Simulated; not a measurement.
# La2NbF3: what a guessed cell relaxes into, part 2 of 2

Aim: relax a trial structure of La2NbF3 and see where it ends.

DFT PBE, scalar-relativistic, plane waves, PAW. Earlier steps stand in the parts before.

### Step 4. Relaxation on the finer mesh

The end of the coarse run is made exact in the group found at a tolerance of 0.06 Å and reduced to its primitive cell.

input.yaml

```yaml
crystal:
  lattice:
    - [6.0064546818, 0.0, 0.0]
    - [-3.0032273409, 5.2017423411, 0.0]
    - [0.0, 0.0, 3.8552206756]
  atoms:
    - { symbol: La, position: [0.3333333333, 0.6666666667, 0.0] }
    - { symbol: La, position: [0.6666666667, 0.3333333333, 0.0] }
    - { symbol: Nb, position: [0.0, 0.0, 0.0], spin: 2.98 }
    - { symbol: F, position: [0.5, 0.0, 0.5] }
    - { symbol: F, position: [0.0, 0.5, 0.5] }
    - { symbol: F, position: [0.5, 0.5, 0.5] }
basis:
  ecutwfc: 420
kpoints:
  mp_grid: { grid: [6, 6, 10] }
hamiltonian:
  xc: pbe
scf:
  occupations: { method: gaussian, width: 0.1 }
output:
  forces: true
  stress: true
  eigenvalues: true
  populations: true
  write_density: true
  write_potential: true
  elf: true
  volumetric_format: npy
magnetization:
  spin_polarized: true
relax:
  adjacent_minimum: "off"
  f_tol: 0.01
  max_steps: 80
  cell: { stress_tol: 0.05 }
```

The run is started by

```sh
$ dft run input.yaml --threads 1 --pin off --max-ram 2560MiB --backend cpu --events-out ev --progress --plain --runs-dir out
```

What it wrote:

```text
Warning: RAYON_NUM_THREADS=1 ignored (pool sized by the plan → 1); use --threads N
La: projections on atomic orbitals take those of the free atom [Kr 4d10] 4f0 5s2 5p6 5d1 6s2, of charge +0.00 (hamiltonian.pseudopotentials.projection_atoms); the dataset's partial waves leave at most 1.9e-5 of an orbital's norm unspanned inside its sphere
Engine: dft, aarch64-unknown-linux-gnu
Pseudopotentials: kind: paw
Pseudopotential: La, paw, valence charge 11, recommended cutoff 420 eV (normal), La.paw
Pseudopotential: Nb, paw, valence charge 13, recommended cutoff 420 eV (normal), Nb.paw
Pseudopotential: F, paw, valence charge 7, recommended cutoff 420 eV (normal), F.paw
Functional definition: PBE
  parameter kappa = 0.804
  parameter beta = 0.06672455060314922
  exchange = pbe_x(kappa = kappa, mu = beta*pi^2/3)
  correlation = pbe_c(beta = beta)
Crystal: 6 atoms, lattice volume = 120.453 Å³
Basis set: ecut = 420 eV, 2347 PW (Γ), exchange–correlation on 90×90×54 points (8 copies of the dense FFT grid, shifted against one another)
Bands: 36, of which v1, the nominal top of the filled ones, is band 28 counted from 1 (27 counted from 0)
Symmetry: 24 space group operations
Space group: P6/mmm (ITA 191), of the structure as read, at distance tolerance 4.9e-5 Å
Magnetic group: BNS 191.233 (UNI 1463), of the structure as read, at distance tolerance 4.9e-5 Å
k-points: 42 of 360
Non-local potential: La, projectors of the file, l = 0: 3, l = 1: 2, l = 2: 2, l = 3: 3
Non-local potential: Nb, projectors of the file, l = 0: 3, l = 1: 2, l = 2: 2, l = 3: 1
Non-local potential: F, projectors of the file, l = 0: 2, l = 1: 2, l = 2: 1
PAW form: soft (Blöchl's): semilocal exchange-correlation on the pseudo side does not see the compensation charge
PAW one-centre angular grid: La, 590 points (default); XC on 64 Gauss nodes
PAW one-centre angular grid: Nb, 590 points (default); XC on 64 Gauss nodes
PAW one-centre angular grid: F, 110 points (default); XC on 64 Gauss nodes
Initial density: superposition of atomic densities (chi_scale 0.1, normalization cell, long waves kept (reshape's long-wave potential 0.05 eV rms))
Starting moments: Σ|m| = 2.98 μB on 1 of 6 sites
Initial wavefunctions: pseudopotential atomic-orbital guess
Functional: x = pbe(κ = 0.804, μ = 0.2195149727645171), c = pbe(β = 0.06672455060314922)
SCF iter   1: F=—  HF=-19505.390346 eV  |F-HF|=—  |Δ(HF+E_count)|=         —  Δρ=2.38e-1 (↑2.38e-1 ↓2.35e-1)  dr2=3.29e2  dr2_m=2.51e-2  M=2.780 μB ∫|m|=2.988 μB  β_m=0.30  ethr=3.10e-3  ⟨swp⟩=6.4  Hψ=11434  notcnv=0
Mixer restart at iter 1: flushing history
preconditioner: auto → Kerker (q_TF=auto, 2.401 Å⁻¹)  [metal: Δε(μ)=0.004 eV  Ē_g=8.532 eV  σ=0.100 eV  W_gap=0.02  n_scr=26 (ndim 8)  ℏωp=22.4 eV  f_vac=0.000  D(μ)=17.32/eV (n_scr^D=270)]
spin=Collinear: Kerker preconditioning applied to the charge; magnetization (m = ρ↑ − ρ↓) channel mixes plain (no charge-response kernel on spin).
SCF iter   2: F=—  HF=-19483.759027 eV  |F-HF|=—  |Δ(HF+E_count)|=    2.16e1  Δρ=5.97e-2 (↑5.97e-2 ↓5.56e-2)  dr2=1.56e1  dr2_m=6.29e-2  M=3.183 μB ∫|m|=3.349 μB  β_m=0.28  ethr=3.10e-3  ⟨swp⟩=11.1  Hψ=19860  notcnv=3  defer=25
SCF iter   3: F=—  HF=-19482.107592 eV  |F-HF|=—  |Δ(HF+E_count)|=    1.65e0  Δρ=3.67e-2 (↑3.67e-2 ↓3.33e-2)  dr2=8.01e0  dr2_m=4.09e-2  M=3.242 μB ∫|m|=3.478 μB  β_m=0.64  ethr=3.10e-3  ⟨swp⟩=4.2  Hψ=6598  notcnv=0  defer=217
SCF iter   4: F=—  HF=-19478.990598 eV  |F-HF|=—  |Δ(HF+E_count)|=    3.12e0  Δρ=4.23e-2 (↑4.23e-2 ↓1.94e-2)  dr2=8.00e0  dr2_m=2.23e-1  M=3.347 μB ∫|m|=3.601 μB  β_m=0.53  ethr=3.10e-3  ⟨swp⟩=13.8  Hψ=19758  notcnv=0  defer=205
SCF iter   5: F=—  HF=-19480.557297 eV  |F-HF|=—  |Δ(HF+E_count)|=    1.57e0  Δρ=1.15e-2 (↑1.08e-2 ↓1.15e-2)  dr2=1.07e0  dr2_m=5.78e-3  M=3.252 μB ∫|m|=3.619 μB  β_m=0.65  ethr=3.10e-3  ⟨swp⟩=8.7  Hψ=8702  notcnv=0  defer=184
SCF iter   6: F=—  HF=-19480.493123 eV  |F-HF|=—  |Δ(HF+E_count)|=   6.42e-2  Δρ=9.72e-3 (↑9.72e-3 ↓7.86e-3)  dr2=5.88e-1  dr2_m=3.20e-3  M=3.199 μB ∫|m|=3.596 μB  β_m=0.72  ethr=1.91e-3  ⟨swp⟩=5.0  Hψ=5494  notcnv=0  defer=170
SCF iter   7: F=—  HF=-19480.418470 eV  |F-HF|=—  |Δ(HF+E_count)|=         —  Δρ=8.28e-3 (↑8.28e-3 ↓5.86e-3)  dr2=3.37e-1  dr2_m=4.61e-3  M=3.121 μB ∫|m|=3.536 μB  β_m=0.72  ethr=1.05e-3  ⟨swp⟩=5.0  Hψ=4700  notcnv=0  defer=167
Mixer restart at iter 7: flushing history
SCF iter   8: F=—  HF=-19480.353076 eV  |F-HF|=—  |Δ(HF+E_count)|=   6.54e-2  Δρ=4.36e-3 (↑4.23e-3 ↓4.36e-3)  dr2=6.44e-2  dr2_m=4.37e-4  M=3.155 μB ∫|m|=3.553 μB  β_m=0.63  ethr=6.01e-4  ⟨swp⟩=8.6  Hψ=9046  notcnv=0  defer=172
SCF iter   9: F=—  HF=-19480.349863 eV  |F-HF|=—  |Δ(HF+E_count)|=   3.21e-3  Δρ=1.05e-3 (↑1.05e-3 ↓9.62e-4)  dr2=1.31e-2  dr2_m=6.89e-5  M=3.160 μB ∫|m|=3.554 μB  β_m=0.80  ethr=1.15e-4  ⟨swp⟩=4.2  Hψ=6389  notcnv=0  defer=159
SCF iter  10: F=—  HF=-19480.348575 eV  |F-HF|=—  |Δ(HF+E_count)|=   1.29e-3  Δρ=8.87e-4 (↑8.87e-4 ↓8.43e-4)  dr2=3.70e-3  dr2_m=3.24e-5  M=3.167 μB ∫|m|=3.553 μB  β_m=0.89  ethr=2.34e-5  ⟨swp⟩=3.5  Hψ=5490  notcnv=0  defer=152
SCF iter  11: F=—  HF=-19480.347981 eV  |F-HF|=—  |Δ(HF+E_count)|=   5.94e-4  Δρ=3.89e-4 (↑3.89e-4 ↓2.43e-4)  dr2=7.44e-4  dr2_m=2.58e-5  M=3.165 μB ∫|m|=3.543 μB  β_m=0.95  ethr=6.61e-6  ⟨swp⟩=2.3  Hψ=4992  notcnv=0  defer=149
SCF iter  12: F=—  HF=-19480.348076 eV  |F-HF|=—  |Δ(HF+E_count)|=   9.45e-5  Δρ=7.71e-5 (↑7.71e-5 ↓6.16e-5)  dr2=1.81e-5  dr2_m=1.15e-6  M=3.164 μB ∫|m|=3.538 μB  β_m=0.97  ethr=1.33e-6  ⟨swp⟩=2.5  Hψ=5339  notcnv=0  defer=147
SCF iter  13: F=—  HF=-19480.348100 eV  |F-HF|=—  |Δ(HF+E_count)|=   2.45e-5  Δρ=2.09e-5 (↑2.09e-5 ↓2.09e-5)  dr2=3.31e-6  dr2_m=2.84e-8  M=3.164 μB ∫|m|=3.538 μB  β_m=0.99  ethr=3.23e-8  ⟨swp⟩=2.3  Hψ=5418  notcnv=0  defer=147
SCF iter  14: F=—  HF=-19480.348101 eV  |F-HF|=—  |Δ(HF+E_count)|=   1.29e-6  Δρ=8.56e-6 (↑8.56e-6 ↓8.04e-6)  dr2=6.20e-7  dr2_m=1.06e-8  M=3.164 μB ∫|m|=3.537 μB  β_m=0.99  ethr=5.91e-9  ⟨swp⟩=2.2  Hψ=5157  notcnv=0  defer=146
SCF iter  15: F=—  HF=-19480.348102 eV  |F-HF|=—  |Δ(HF+E_count)|=   2.17e-7  Δρ=5.41e-6 (↑5.41e-6 ↓2.44e-6)  dr2=8.09e-8  dr2_m=7.94e-9  M=3.164 μB ∫|m|=3.537 μB  β_m=1.00  ethr=1.79e-10  ⟨swp⟩=23.3  Hψ=34273  notcnv=0
iter 16 did not close the SCF: its close was put off until two iterations running show no level that it waits for move by more than its bar (scf_convergence_deferred on its scf_iter line)
SCF iter  16: F=-19480.348102 eV  HF=-19480.348102 eV  |F-HF|=5.20e-8  |Δ(HF+E_count)|=   1.71e-8  Δρ=3.64e-6 (↑3.64e-6 ↓1.05e-6)  dr2=6.27e-8  dr2_m=3.41e-9  M=3.164 μB ∫|m|=3.537 μB  β_m=1.00  ethr=1.44e-10  ⟨swp⟩=9.4  Hψ=18982  notcnv=0
SCF iter  17: F=-19480.348102 eV  HF=-19480.348102 eV  |F-HF|=2.33e-10  |Δ(HF+E_count)|=   3.14e-9  Δρ=3.59e-7 (↑3.59e-7 ↓2.74e-7)  dr2=1.14e-9  dr2_m=1.97e-11  M=3.163 μB ∫|m|=3.537 μB  ethr=1.12e-10  ⟨swp⟩=6.0  Hψ=17110  notcnv=0
SCF 1 converged in 17 iterations: F = -19480.348102 eV  dr2 = 1.14e-9
relax step   1: F+E_penalty+E_count = -19480.34810168 eV  Δ(F+E_penalty+E_count) = +0.000e0 eV  max|allowed force component| = 2.178e-17 eV/Å  Δτ_max = 0.0000 Å  P = -0.189 GPa  Ω = 120.453 Å³  (17 SCF iters, dr2 threshold 1.00e-7 eV, accepted)
[... 23 lines left out ...]
relax step   2: F+E_penalty+E_count = -19480.35208745 eV  Δ(F+E_penalty+E_count) = -3.986e-3 eV  max|allowed force component| = 2.313e-18 eV/Å  Δτ_max = 0.0000 Å  P = +0.143 GPa  Ω = 119.468 Å³  energy of the carried Pulay correction = +1.894e-3 eV  (11 SCF iters, dr2 threshold 5.06e-7 eV, accepted)
[... 14 lines left out ...]
relax step   3: F+E_penalty+E_count = -19480.35171698 eV  Δ(F+E_penalty+E_count) = +3.705e-4 eV  max|allowed force component| = 5.782e-18 eV/Å  Δτ_max = 0.0000 Å  P = -0.033 GPa  Ω = 119.878 Å³  energy of the carried Pulay correction = +1.111e-3 eV  (9 SCF iters, dr2 threshold 1.38e-7 eV, accepted)
[... 14 lines left out ...]
relax step   4: F+E_penalty+E_count = -19480.35077503 eV  Δ(F+E_penalty+E_count) = +9.419e-4 eV  max|allowed force component| = 1.002e-17 eV/Å  Δτ_max = 0.0000 Å  P = -0.051 GPa  Ω = 119.878 Å³  stress off target by 6.36e-2 GPa  SCF on the basis re-selected at this cell (its energy is not comparable with the rows above)  (8 SCF iters)
[... 15 lines left out ...]
relax step   5: F+E_penalty+E_count = -19480.35101513 eV  Δ(F+E_penalty+E_count) = -2.401e-4 eV  max|allowed force component| = 5.590e-18 eV/Å  Δτ_max = 0.0000 Å  P = +0.005 GPa  Ω = 119.763 Å³  energy of the carried Pulay correction = +2.167e-4 eV  (9 SCF iters, dr2 threshold 1.01e-8 eV, accepted)
[... 13 lines left out ...]
relax step   6: F+E_penalty+E_count = -19480.35081586 eV  Δ(F+E_penalty+E_count) = +1.993e-4 eV  max|allowed force component| = 5.590e-18 eV/Å  Δτ_max = 0.0000 Å  P = +0.003 GPa  Ω = 119.763 Å³  stress off target by 1.13e-2 GPa  SCF on the basis re-selected at this cell (its energy is not comparable with the rows above)  (8 SCF iters)
basis re-selected at this cell: Δ(F+E_penalty+E_count) = +1.993e-4 eV, ΔP = -0.002 GPa vs the last step (what re-selecting the basis moved, of the pressure what is left beyond the Pulay correction that the steps carried, after the strain that the cell walked since its last selection, with what the two solves' SCF thresholds leave and, on support functions, any second-order correction that the steps lacked; it is no measure of the basis error at this ecutwfc). This SCF's stress stands 1.13e-2 GPa from its target on what of the cell is left free (relax.cell.stress_tol is 5.00e-2 GPa) and its largest allowed force component is 5.59e-18 eV/Å (relax.f_tol is 1.00e-2 eV/Å): within both
SCF converged after 8 iterations
Magnetization: 3.1607 μB (29.5804 up, 26.4196 down)
Absolute magnetization: 3.5303 μB (∫|ρ↑−ρ↓|, with the PAW one-centre terms)
Spin contamination: 0.1697 ħ² per cell (⟨S²⟩ above its minimum at these occupations)
Per-site moments (μB) at R_I (Å): [(-0.00602604494178895, 1.07013005456323), (-0.006026044941788917, 1.07013005456323), (2.4844171297548234, 1.4223808436909247), (0.023427466596652773, 1.07013005456323), (0.023427466596652912, 1.07013005456323), (0.02342746659665306, 1.0701300545632304)]
Free energy (F): -19480.350816 eV
Harris-Foulkes:  -19480.350816 eV  (|F-HF|=7.28e-12)
Internal energy: -19480.333425 eV  (E = F + TS)
E sigma→0 (E₀):  -19480.342120 eV
Entropy (-TS):   -0.017391 eV (-2.898 meV/atom)
Fermi energy:    11.263315 eV
--- Per-component energies (eV) ---
  E_band       = -278.976298
  E_kinetic    = 1397.461174
  E_local      = -3346.625697  (includes V_loc(G=0)·N_el)
  E_nonlocal   = 538.840967
  E_hartree    = 1189.801861
  E_xc         = -691.522484
  E_vxc        = -812.169136  (∫ρ·V_xc dr)
  E_paw        = -14510.573746  (= ΣΔE_a)
  E_vpaw       = -436.093485  (= ΣTr[D̂ρ^β])
  E_aug_tail   = 0.006154  (compensation charges beyond the density's cutoff)
  E_ewald      = -4057.721654
  E_smearing   = -0.017391  (= −TS)
  E_closure    = 0.000000  (closes the sum)
  Σ components = -19480.350816   (vs F -19480.350816, Δ=0.00e0)
--- Forces (eV/Å), atoms counted from 1 ---
  atom   1  La     0.00000000     0.00000000     0.00000000
  atom   2  La     0.00000000    -0.00000000     0.00000000
  atom   3  Nb     0.00000000     0.00000000     0.00000000
  atom   4  F      0.00000000     0.00000000     0.00000000
  atom   5  F     -0.00000000     0.00000000     0.00000000
  atom   6  F     -0.00000000    -0.00000000     0.00000000
  max |Σ_I F_I| component: 1.16e-18 eV/Å
--- Stress (GPa, compression-positive) ---
       -0.000815       0.000000       0.000000
        0.000000      -0.000815       0.000000
        0.000000       0.000000       0.011336
  P = ⅓ Tr σ = 0.0032 GPa (0.032 kbar)
--- Band table (eV; the first three rows and the last of 84) ---
  k-point 0 ↑: bands = ["-43.8913", "-22.1530", "-21.8460", "-20.2487", "-20.0134", "-20.0134", "-14.0000", "-14.0000", "-13.9130", "-5.8521", "-5.8521", "-5.8026", "-5.3584", "-5.3584", "-5.3295", "3.0950", "3.7347", "3.7347", "4.4089", "4.4089", "4.9767", "4.9767", "4.9834", "5.3164", "7.9313", "9.7200", "11.0143", "11.0143", "11.1461", "11.1461", "11.9790", "12.0155", "12.0155", "12.4581", "12.4581", "12.5389"]
[... 3 lines left out ...]
--- Relaxed structure (4 steps of the walk, 4 accepted, 2 SCFs on fresh bases) ---
  F+E_penalty+E_count = -19480.35081586 eV   max|allowed force component| = 5.590e-18 eV/Å   (the final SCF, on the basis selected at the relaxed cell)
  cell:  # Å, volume = 119.7632 Å³
    - [5.972450639964528, 0.0, 0.0]
    - [-2.986225319982264, 5.172293977057909, 0.0]
    - [0.0, 0.0, 3.8769283953586906]
  atoms:
    - { symbol: La, position: [0.3333333333333333, 0.6666666666666667, 0.0] }
    - { symbol: La, position: [0.6666666666666667, 0.3333333333333333, 0.0] }
    - { symbol: Nb, position: [-3.439924623506587e-36, 4.1701006441137366e-36, 0.0] }
    - { symbol: F, position: [0.5, -2.7238229640742873e-36, 0.49999999999999994] }
    - { symbol: F, position: [0.0, 0.5, 0.49999999999999994] }
    - { symbol: F, position: [0.5, 0.5, 0.49999999999999994] }
--- Löwdin populations: 6 sites ---
  site symbol       q [e]    m [muB]
     0     La     10.3731    -0.0453
     1     La     10.3731    -0.0453
     2     Nb     12.9369     3.1636
     3      F      7.4011     0.0222
     4      F      7.4011     0.0222
     5      F      7.4011     0.0222
  spilling = 0.002032 (of n_electrons = 56.000000)
```

Run time: 4.7 min. Hardware: 1 thread of Arm Neoverse V1, shared host; peak memory 0.61 GiB.

Relaxation path:

```csv
step,energy from step 1 (eV/cell),largest force component (eV/Å),pressure (GPa),volume (Å³)
1,0.0000,0.0000,-0.19,120.45
2,-0.0040,0.0000,0.14,119.47
3,-0.0036,0.0000,-0.03,119.88
4,-0.0027,0.0000,-0.05,119.88
5,-0.0029,0.0000,0.01,119.76
6,-0.0027,0.0000,0.00,119.76
```

Step 1 is the start. Steps 4, 6 each repeat the geometry before them on a plane-wave basis chosen anew, so the energy can jump there without any move.

|  | before | after | change |
| --- | --- | --- | --- |
| a (Å) | 6.006 | 5.972 | -0.6 % |
| b (Å) | 6.006 | 5.972 | -0.6 % |
| c (Å) | 3.855 | 3.877 | +0.6 % |
| volume (Å³/atom) | 20.08 | 19.96 | -0.6 % |
| shortest distance (Å) | 2.593 | 2.594 | +0.1 % |
| space group (0.01 Å) | P6/mmm | P6/mmm | same |

Forces and stress were held to the start's 24 operations: a distortion of lower symmetry was not tested.

Site by site:

| atom | moment in the atom's sphere (μB) | Löwdin electrons |
| --- | --- | --- |
| La1 | -0.01 | 10.37 |
| La2 | -0.01 | 10.37 |
| Nb3 | 2.48 | 12.94 |
| F4 | 0.02 | 7.40 |
| F5 | 0.02 | 7.40 |
| F6 | 0.02 | 7.40 |

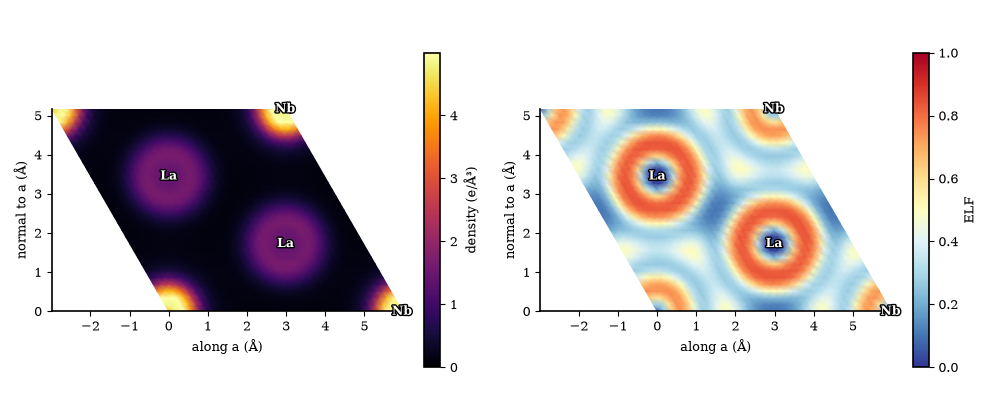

Density (left) and ELF (right) in a lattice plane of the grid's cell (edges 5.97 and 5.97 Å, at 0.000 of the third edge), which holds La and Nb. Only atoms in the plane are labelled. Both are smooth fields of the valence electrons: close to the nuclei they are not physical.

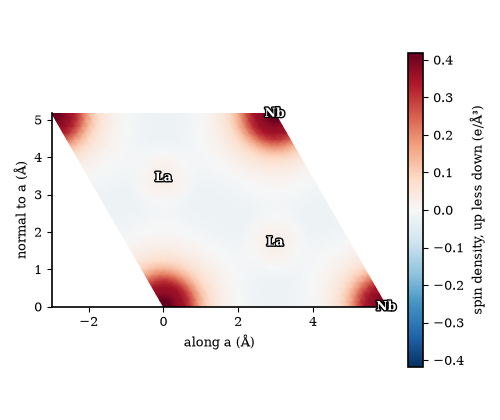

Spin density in a lattice plane of the grid's cell (edges 5.97 and 5.97 Å, at 0.000 of the third edge), which holds La and Nb.

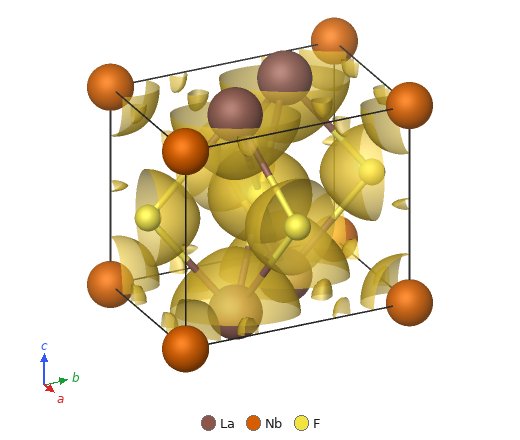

Surface of ELF = 0.45, drawn in one cell.

The highest ELF values outside the cores: 0.82 in the shell around F, 0.6 Å from F; 0.51 between the atoms, 1.8 Å from Nb.

### Step 5. Summary of results

This closing draws on all 2 parts. Changes of volume or cell count from the first structure of part 1.

| quantity | value |
| --- | --- |
| symmetry at the end (tolerance 0.05 Å) | space group P6/mmm (No. 191) |
| conventional cell | a = 5.972 Å, b = 5.972 Å, c = 3.877 Å, α = 90.00°, β = 90.00°, γ = 120.00° |
| volume | 19.96 Å³/atom |
| energy over the elements (uncorrected; H, N, O, F and Cl as molecules) | -1.85 eV/atom |
| gap on the mesh | none (metal) |
| total moment | 3.16 μB/cell |

The space group P6/mmm (No. 191) is kept, and the volume per atom grows by 7.0 % from the first guess. A negative formation energy is needed for stability but isn't enough; other structures and compounds were not set against it here. No finished test with a distortion of lower symmetry is shown, so the end may be a saddle point. Spin-orbit coupling is left out for La. Other magnetic orders were not searched.
